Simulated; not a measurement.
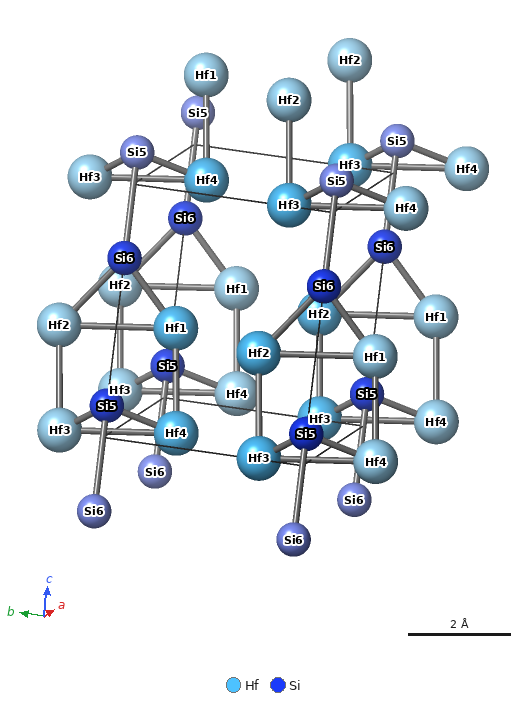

Figure 1. The input geometry (ball-and-stick view of the cell of the calculation, set on other vectors, seen at an oblique angle; neighbours outside the cell are drawn fainter; atoms are numbered from 1 in the order of the input). An atom can appear more than once, as a periodic image.

## Single-point calculation of Hf2Si

- system: Hf2Si (P1, 6 atoms in the cell)
- method: DFT PBEsol, scalar-relativistic, plane waves, PAW, no spin polarisation

The structure derives from a Materials Project entry. It belongs to a series of runs on one base structure; here: input fault: Cartesian positions typed as fractional ones. Figures and captions count atoms from 1; the log counts them from 0 in places.

Input:
```yaml
crystal:
  lattice:
    - [-3.275352224, 3.275352224, 2.582823393]
    - [3.275352224, -3.275352224, 2.582823393]
    - [3.275352224, 3.275352224, -2.582823393]
  atoms:
    - { symbol: Hf, position: [1.0251, 2.2503, 2.5828] }
    - { symbol: Hf, position: [2.2503, -1.0251, 2.5828] }
    - { symbol: Hf, position: [2.2503, 1.0251, 0.0] }
    - { symbol: Hf, position: [1.0251, 4.3004, 0.0] }
    - { symbol: Si, position: [0.0, 0.0, 3.8742] }
    - { symbol: Si, position: [0.0, 0.0, 1.2914] }
basis:
  ecutwfc: 420
kpoints:
  mp_grid: { grid: [6, 6, 6] }
hamiltonian:
  xc: pbesol
scf:
  occupations: { method: gaussian, width: 0.1 }
  max_iter: 88
output:
  forces: true
  stress: true
  eigenvalues: true
```

Machine: 1 thread of Intel Xeon @ 2.50GHz (Skylake/Cascade Lake), 189 GiB of memory available, shared host.

Launch command:
```bash
dft run input.yaml --threads 1 --pin off --max-ram 2560MiB --backend cpu --events-out ev --progress --plain --runs-dir out
```

What the program printed:
```
Engine: dft, x86_64-unknown-linux-gnu
Pseudopotentials: kind: paw
Pseudopotential: Hf, paw, valence charge 26, recommended cutoff 420 eV (normal), Hf.paw
Pseudopotential: Si, paw, valence charge 4, recommended cutoff 420 eV (normal), Si.paw
Functional definition: PBEsol
  exchange = pbesol_x
  correlation = pbesol_c
Crystal: 6 atoms, lattice volume = 110.833 Å³
Basis set: ecut = 420 eV, 2153 PW (Γ), exchange–correlation on 72×72×72 points (8 copies of the dense FFT grid, shifted against one another)
Bands: 68, of which v1, the nominal top of the filled ones, is band 56 counted from 1 (55 counted from 0)
Symmetry: 1 space group operations
Space group: P1 (ITA 1), of the structure as read, at distance tolerance 4.8e-5 Å
k-points: 112 of 216 (time reversal used)
Non-local potential: Hf, projectors of the file, l = 0: 3, l = 1: 2, l = 2: 2, l = 3: 3
Non-local potential: Si, projectors of the file, l = 0: 2, l = 1: 2, l = 2: 2
PAW form: soft (Blöchl's): semilocal exchange-correlation on the pseudo side does not see the compensation charge
PAW frozen core: Hf, regenerated for the run's functional, and the local potential with it (the file was generated under x = pbe(κ = 0.804, μ = 0.2195149727645171), c = pbe(β = 0.06672455060314922))
PAW frozen core: Si, regenerated for the run's functional, and the local potential with it (the file was generated under x = pbe(κ = 0.804, μ = 0.2195149727645171), c = pbe(β = 0.06672455060314922))
PAW one-centre angular grid: Hf, 590 points (default); XC on 64 Gauss nodes
PAW one-centre angular grid: Si, 110 points (default); XC on 64 Gauss nodes
Initial density: superposition of atomic densities (neutral atoms: chi_scale 0, normalization atom), corrected by the library's trained network
Initial wavefunctions: pseudopotential atomic-orbital guess
Functional: x = pbesol(κ = 0.804, μ = 0.12345679012345678), c = pbesol(β = 0.046)
SCF iter   1: F=—  HF=-64225.695632 eV  |F-HF|=—  |Δ(HF+E_count)|=         —  Δρ=1.16e0  dr2=2.88e3  ethr=1.77e-3  ⟨swp⟩=16.2  Hψ=62965  notcnv=0  defer=106
preconditioner: auto → LDOS  [metal: Δε(μ)=0.064 eV  Ē_g=14.285 eV  σ=0.100 eV  W_gap=0.35  n_scr=38 (ndim 8)  ℏωp=31.9 eV  f_vac=0.216  D(μ)=8.18/eV (n_scr^D=78)  β→1.0]
SCF iter   2: F=—  HF=-64950.012824 eV  |F-HF|=—  |Δ(HF+E_count)|=    7.24e2  Δρ=2.34e0  dr2=6.69e3  ethr=1.77e-3  ⟨swp⟩=18.7  Hψ=120860  notcnv=0  defer=948  recentre
SCF iter   3: F=—  HF=-63896.425760 eV  |F-HF|=—  |Δ(HF+E_count)|=    1.05e3  Δρ=6.83e-1  dr2=9.03e2  ethr=1.77e-3  ⟨swp⟩=15.6  Hψ=99511  notcnv=0  defer=546
SCF iter   4: F=—  HF=-63617.969847 eV  |F-HF|=—  |Δ(HF+E_count)|=    2.78e2  Δρ=3.36e-1  dr2=1.46e2  ethr=1.77e-3  ⟨swp⟩=12.9  Hψ=46154  notcnv=0  defer=514
SCF iter   5: F=—  HF=-63566.605119 eV  |F-HF|=—  |Δ(HF+E_count)|=    5.14e1  Δρ=1.86e-1  dr2=3.12e1  ethr=1.77e-3  ⟨swp⟩=10.2  Hψ=29131  notcnv=0  defer=539
SCF iter   6: F=—  HF=-63554.952640 eV  |F-HF|=—  |Δ(HF+E_count)|=    1.17e1  Δρ=1.05e-1  dr2=1.12e1  ethr=1.77e-3  ⟨swp⟩=7.9  Hψ=23861  notcnv=0  defer=516
SCF iter   7: F=—  HF=-63551.127636 eV  |F-HF|=—  |Δ(HF+E_count)|=    3.83e0  Δρ=2.84e-2  dr2=9.89e-1  ethr=1.77e-3  ⟨swp⟩=8.0  Hψ=21337  notcnv=0  defer=493
SCF iter   8: F=—  HF=-63550.927020 eV  |F-HF|=—  |Δ(HF+E_count)|=   2.01e-1  Δρ=1.59e-2  dr2=4.88e-1  ethr=8.83e-4  ⟨swp⟩=6.5  Hψ=16765  notcnv=0  defer=434
SCF iter   9: F=—  HF=-63550.871254 eV  |F-HF|=—  |Δ(HF+E_count)|=   5.58e-2  Δρ=1.05e-2  dr2=1.42e-1  ethr=4.36e-4  ⟨swp⟩=5.2  Hψ=13512  notcnv=0  defer=418
SCF iter  10: F=—  HF=-63550.815100 eV  |F-HF|=—  |Δ(HF+E_count)|=   5.62e-2  Δρ=2.30e-3  dr2=5.85e-3  ethr=1.27e-4  ⟨swp⟩=3.6  Hψ=15304  notcnv=0  defer=417
SCF iter  11: F=—  HF=-63550.813366 eV  |F-HF|=—  |Δ(HF+E_count)|=   1.73e-3  Δρ=8.48e-4  dr2=9.49e-4  ethr=5.23e-6  ⟨swp⟩=2.6  Hψ=14035  notcnv=0  defer=399
SCF iter  12: F=—  HF=-63550.813010 eV  |F-HF|=—  |Δ(HF+E_count)|=   3.56e-4  Δρ=2.86e-4  dr2=9.03e-5  ethr=8.47e-7  ⟨swp⟩=2.2  Hψ=13623  notcnv=0  defer=394
SCF iter  13: F=—  HF=-63550.812996 eV  |F-HF|=—  |Δ(HF+E_count)|=   1.45e-5  Δρ=1.28e-4  dr2=1.86e-5  ethr=8.06e-8  ⟨swp⟩=2.3  Hψ=14390  notcnv=0  defer=392
SCF iter  14: F=—  HF=-63550.812995 eV  |F-HF|=—  |Δ(HF+E_count)|=   3.66e-7  Δρ=4.07e-5  dr2=1.65e-6  ethr=1.66e-8  ⟨swp⟩=2.1  Hψ=12431  notcnv=0  defer=392
SCF iter  15: F=—  HF=-63550.812995 eV  |F-HF|=—  |Δ(HF+E_count)|=   3.27e-8  Δρ=1.45e-5  dr2=2.57e-7  ethr=1.47e-9  ⟨swp⟩=2.6  Hψ=13942  notcnv=0  defer=392
SCF iter  16: F=-63550.812995 eV  HF=-63550.812995 eV  |F-HF|=1.39e-8  |Δ(HF+E_count)|=   1.18e-8  Δρ=5.52e-6  dr2=2.88e-8  ethr=8.93e-11  ⟨swp⟩=21.2  Hψ=64873  notcnv=0
SCF 1 converged in 16 iterations: F = -63550.812995 eV  dr2 = 2.88e-8
  greatest PAW one-centre occupation: 1.008 electrons in one spin orbital (limit 2), on the Hf atom at site 2 (counted from 0), in its partial waves of l = 1
```

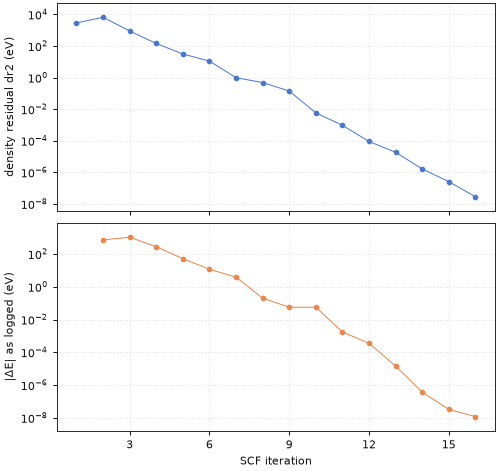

Figure 2. Convergence of the self-consistent field: density residual dr2 and size of the energy change against the SCF iteration. The residual comes down, with one marked jump up, by a factor of about 2.5, at step 2.

```
SCF converged after 16 iterations
Free energy (F): -63550.812995 eV
Harris-Foulkes:  -63550.812995 eV  (|F-HF|=1.39e-8)
Internal energy: -63550.785058 eV  (E = F + TS)
E sigma→0 (E₀):  -63550.799027 eV
Entropy (-TS):   -0.027937 eV (-4.656 meV/atom)
Fermi energy:    17.218381 eV
--- Per-component energies (eV) ---
  E_band       = -53.575913
  E_kinetic    = 1980.501952
  E_local      = -27901.469510  (includes V_loc(G=0)·N_el)
  E_nonlocal   = -4839.777620
  E_hartree    = 13184.184947
  E_xc         = -1355.144727
  E_vxc        = -1226.971006  (∫ρ·V_xc dr)
  E_paw        = -28283.023805  (= ΣΔE_a)
  E_vpaw       = 5565.763680  (= ΣTr[D̂ρ^β])
  E_aug_tail   = 0.000005  (compensation charges beyond the density's cutoff)
  E_ewald      = -16341.123789
  E_core_change = 5.067488  (= ΣΔE_core)
  E_smearing   = -0.027937  (= −TS)
  E_closure    = -0.000000  (closes the sum)
  Σ components = -63550.812995   (vs F -63550.812995, Δ=0.00e0)
--- Forces (eV/Å), atoms counted from 1 ---
  atom   1  Hf    30.02833651    -6.77316319     4.78373348
  atom   2  Hf   -12.79474346    19.29352664     2.54491852
  atom   3  Hf   -41.99198168   147.99682966    46.82967520
  atom   4  Hf    62.60400525   -20.38043405    18.39537502
  atom   5  Si   -10.53329145  -119.62008346   -71.30001657
  atom   6  Si   -27.31218713   -20.51702901    -1.25362764
  max |Σ_I F_I| component: 3.53e-4 eV/Å
--- Stress (GPa, compression-positive) ---
      244.127387     -92.846333     -10.793839
      -92.846335     331.096867      37.812837
      -10.793837      37.812837      56.799630
  P = ⅓ Tr σ = 210.6746 GPa (2106.746 kbar)
--- Band table (eV; the first three rows and the last of 112) ---
  k-point 0: bands = ["-46.2084", "-45.1451", "-44.1562", "-43.7532", "-17.0875", "-16.5750", "-15.9064", "-15.1444", "-14.5891", "-14.4428", "-13.1009", "-12.7726", "-12.5053", "-12.0448", "-11.7354", "-11.3087", "3.2840", "3.4633", "3.4798", "4.1564", "4.1870", "4.8280", "4.8578", "4.8636", "4.8697", "4.9851", "5.3432", "5.3768", "5.6353", "5.6441", "5.8227", "5.8586", "5.9721", "6.0284", "6.1037", "6.1179", "6.1290", "6.1375", "6.2192", "6.2321", "6.2638", "6.2756", "6.3936", "6.3980", "8.0836", "10.7085", "12.8604", "13.0059", "13.5723", "13.7277", "14.5604", "14.8981", "15.4323", "15.9980", "16.9376", "17.2733", "17.8877", "18.3685", "18.6443", "19.2768", "20.1912", "20.6007", "21.5719", "21.9294", "22.4679", "22.5981", "23.0573", "23.5937"]
  k-point 1: bands = ["-46.2077", "-45.1439", "-44.1580", "-43.7540", "-17.0856", "-16.5259", "-15.8786", "-15.1425", "-14.5888", "-14.4409", "-13.1005", "-12.7768", "-12.5133", "-12.1150", "-11.7652", "-11.3423", "3.2804", "3.4635", "3.4803", "4.1578", "4.1872", "4.8298", "4.8573", "4.8624", "4.8719", "4.9852", "5.3460", "5.3771", "5.6368", "5.6453", "5.8205", "5.8521", "5.9705", "6.0287", "6.1022", "6.1153", "6.1264", "6.1358", "6.2178", "6.2313", "6.2624", "6.2746", "6.3933", "6.3978", "8.3264", "10.8061", "12.6117", "13.2592", "13.6458", "14.0827", "14.6575", "15.0789", "15.5061", "16.0581", "16.8388", "17.2931", "17.4330", "18.0496", "18.6115", "19.4636", "20.1667", "20.2706", "21.1247", "21.3972", "22.1748", "22.6595", "23.0573", "23.3211"]
  k-point 2: bands = ["-46.2060", "-45.1417", "-44.1617", "-43.7558", "-17.0815", "-16.4211", "-15.8241", "-15.1386", "-14.5843", "-14.4378", "-13.1011", "-12.7873", "-12.5330", "-12.2580", "-11.8324", "-11.3988", "3.2742", "3.4636", "3.4812", "4.1600", "4.1875", "4.8335", "4.8566", "4.8596", "4.8762", "4.9854", "5.3511", "5.3776", "5.6401", "5.6478", "5.8150", "5.8411", "5.9674", "6.0290", "6.0986", "6.1101", "6.1214", "6.1318", "6.2151", "6.2300", "6.2601", "6.2728", "6.3928", "6.3974", "8.8991", "11.0641", "12.1281", "13.5008", "13.7159", "14.9839", "15.1147", "15.5313", "15.6731", "16.1598", "16.3786", "17.0497", "17.5600", "17.7872", "18.3719", "18.9537", "19.6434", "19.9378", "20.2399", "20.9777", "21.2319", "22.2763", "22.6030", "23.1669"]
  k-point 111: bands = ["-46.2029", "-45.1433", "-44.1588", "-43.7618", "-17.0377", "-16.3631", "-15.7865", "-15.1296", "-14.5526", "-14.5075", "-13.0968", "-12.8067", "-12.5347", "-12.3306", "-11.8390", "-11.5032", "3.2705", "3.4664", "3.4818", "4.1626", "4.1881", "4.8344", "4.8571", "4.8597", "4.8760", "4.9856", "5.3552", "5.3785", "5.6408", "5.6488", "5.8115", "5.8374", "5.9647", "6.0255", "6.0985", "6.1065", "6.1239", "6.1303", "6.2180", "6.2328", "6.2592", "6.2723", "6.3933", "6.3982", "9.4775", "11.1951", "12.4265", "13.4317", "14.2330", "14.5983", "14.9470", "15.2976", "15.7528", "15.7587", "16.6246", "16.8609", "17.1516", "17.5683", "18.0813", "19.0880", "19.1983", "19.7377", "19.9367", "20.5107", "21.0430", "22.4053", "23.3521", "23.4418"]
```

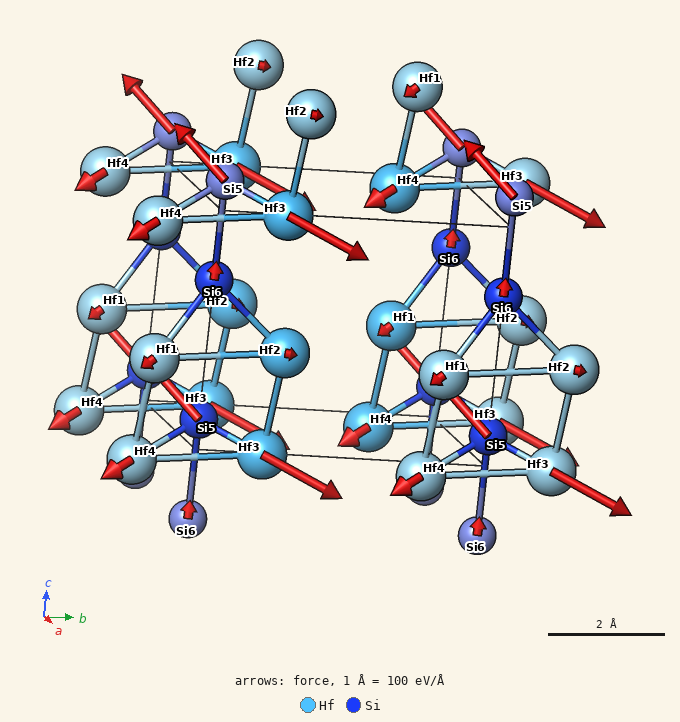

Figure 3. Forces on the atoms as red arrows (ball-and-stick view of the cell of the calculation, set on other vectors, seen slightly off an axis; neighbours outside the cell are drawn fainter; atoms are numbered from 1 in the order of the input). The largest act on Hf3 (160.81 eV/Å); Si5 (139.66 eV/Å); Hf4 (68.36 eV/Å). The geometry is not a stationary point of this energy.

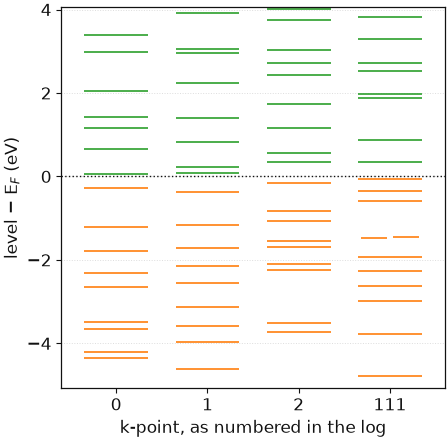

Figure 4. Kohn–Sham levels near the Fermi level (dotted) at the few k-points that the log prints; levels within 0.02 eV of each other stand side by side. The system is metallic on the full mesh.

Key numbers:

```json
{"quantity": "outcome", "value": "converged"}
{"quantity": "space group (tolerance 0.01 Å)", "value": "P1 (1)"}
{"quantity": "electrons treated", "value": "112"}
{"quantity": "free energy", "value": "−63550.8130 eV"}
{"quantity": "Fermi energy", "value": "17.218 eV"}
{"quantity": "gap on the k-point mesh", "value": "none (metallic)"}
{"quantity": "pressure", "value": "210.67 GPa"}
{"quantity": "largest force (length of the vector)", "value": "160.809 eV/Å"}
{"quantity": "wall time", "value": "7.9 min"}
{"quantity": "peak memory", "value": "0.81 GiB"}
```

Remarks:

Spin–orbit coupling is left out, which matters for Hf.
